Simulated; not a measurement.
# Band structure of AgCl

Chlorargyrite (AgCl), cubic, space group Fm3̄m (No. 225), a = 5.470 Å. The bands below were computed with LDA (a plane-wave cutoff of 420 eV and 11 × 11 × 11 k-points). Dots are the computed points. Zero is the top of the valence band.

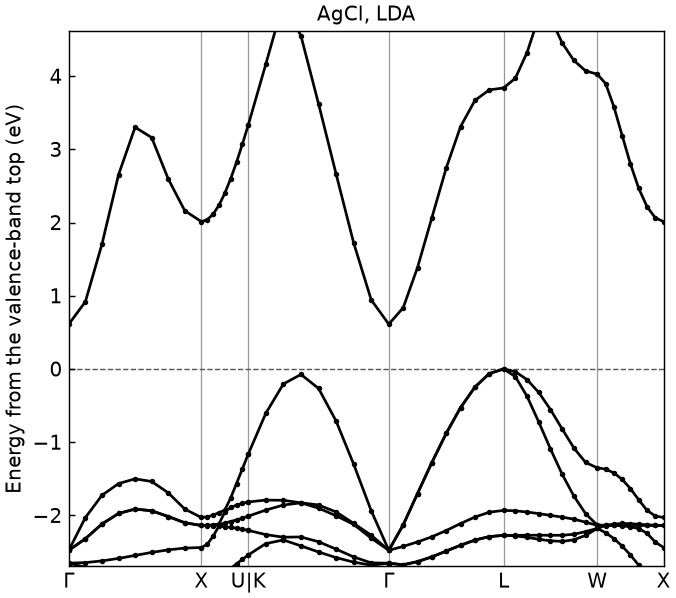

## Exercises

1. Where on the path does the valence band peak?
2. Where does the lowest empty state lie?
3. Is the gap on this path direct, and how large is it?

## Answers

1. At L.
2. At Γ.
3. Indirect, 0.61 eV; the smallest vertical gap is 2.88 eV.

Gaps from LDA tend to fall short of measured ones, often by a third or more. Spin–orbit coupling isn't included.

What the underlying runs cost (LDA, AgCl, 2 atoms, k-mesh 11×11×11, cutoff 420 eV), all on 4 threads of Arm Neoverse V1, shared host:

| run | dense mesh | wall time |
| --- | --- | --- |
| SCF | – | 0.94 s |
| SCF, dense-mesh levels and bands, from a saved state | 18×18×18 | 2.3 s |
